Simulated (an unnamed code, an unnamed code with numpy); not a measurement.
## HfO2: Seebeck coefficient, 900 K against p-type doping, fitted and tested on a withheld row

System: HfO2, 4 Hf and 8 O in the cell, space group Pnma. Cell as run: a = 5.527, b = 3.294, c = 6.454 Å, angles 90.0, 90.0, 90.0°, 12 atoms. From the study “HfO2: band edges, effective masses and transport”.

Method: DFT PBEsol, scalar-relativistic, plane waves, PAW; PAW set soft_1 (unnamed code). Settings shared by all rows: cutoff 600 eV. At 300 K and 1e18 cm⁻³ the holes give a Lorenz number of 2.43e-8 V²/K², against 1.86e-8 for one parabolic band: non-parabolic or further bands raise it, and so does an edge that the interpolation resolves poorly, so the value is rough. Semilocal functionals usually give gaps that are too small, and light masses that are too light along with them. Spin–orbit coupling is left out, which can shift and split bands of the heavier elements.

Boltzmann transport in rigid bands with a constant relaxation time, without phonon drag. Mean of the diagonal.

The table, with one value held back:

| p-type doping (cm⁻³) | Seebeck coefficient, 900 K (μV/K) |
| --- | --- |
| 1.000e17 | 1040.1 |
| 1.000e18 | 841.7 |
| 3.000e18 | 747.1 |
| 1.000e19 | ? |
| 3.000e19 | 548.7 |
| 1.000e20 | 445.2 |
| 3.000e20 | 351.1 |
| 1.000e21 | 249.0 |

**Question.** Choose a law, fit it, and give the withheld Seebeck coefficient, 900 K (p-type doping = 1.000e19 cm⁻³).

**Law.** For a non-degenerate semiconductor the Seebeck coefficient moves by (k/e) ln 10 = 198 μV/K for each decade of carriers, a straight line in log10 n. Only rows with |S| over 200 μV/K (a picked bound, near the onset of degeneracy) and past any maximum of |S| are used. In symbols, S = c0 + c1 log10 n, with Seebeck coefficient, 900 K in μV/K.

**Fit.** Least squares on 7 rows: the means are 19.2044 for log10 n and 603.271 for the value; the sums about the means are Sxx = 12.39 and Sxy = -2452.41. So c1 = Sxy/Sxx = -197.934 and c0 = 603.271 − c1 × 19.2044 = 4404.48.

| p-type doping (cm⁻³) | log10 n | computed | fit | computed − fit |
| --- | --- | --- | --- | --- |
| 1.000e17 | 17 | 1040.1 | 1039.60 | 0.50 |
| 1.000e18 | 18 | 841.7 | 841.67 | 0.03 |
| 3.000e18 | 18.477 | 747.1 | 747.25 | -0.15 |
| 3.000e19 | 19.477 | 548.7 | 549.32 | -0.62 |
| 1.000e20 | 20 | 445.2 | 445.80 | -0.60 |
| 3.000e20 | 20.477 | 351.1 | 351.39 | -0.29 |
| 1.000e21 | 21 | 249.0 | 247.87 | 1.13 |

The slope is -198 μV/K a decade, 100 % of the non-degenerate 198.

**Prediction.** At p-type doping = 1.000e19 cm⁻³, log10 n = 19, so the law predicts 643.73 μV/K. The computed value is 643.3 μV/K, 0.43 below the prediction (0.1 % of it). The row lies between fitted rows, so this is an interpolation. The miss is smaller than the rms residual of the fit, 0.58.

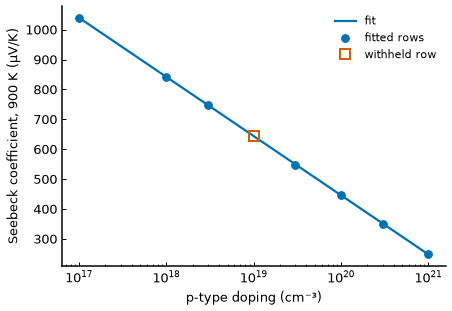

The rows, the fitted law and the withheld row.

Wall times in the study that this comes from, which may hold more runs than are used here (unnamed code, PBEsol, HfO2, 12 atoms, k-mesh 4×6×4, cutoff 600 eV), all on 8 threads of Arm Neoverse V1, shared host:

| run | dense mesh | runs | wall time |
| --- | --- | --- | --- |
| SCF | – | 1 | 8.2 s |
| cell relaxation | – | 2 | 21 to 59 s each |
| SCF, dense-mesh levels and bands, from a saved state | 8×14×8 | 1 | 39 s |
| SCF and states at listed k-points, from a saved state | – | 1 | 20 s |

Each time is that of one step. Some steps read the files of earlier runs, which need not all be listed here.

[Hosts, paths, dates, database ids (printed as entryN), source tags and the programs' standing remarks are cut or masked in the printed files.]
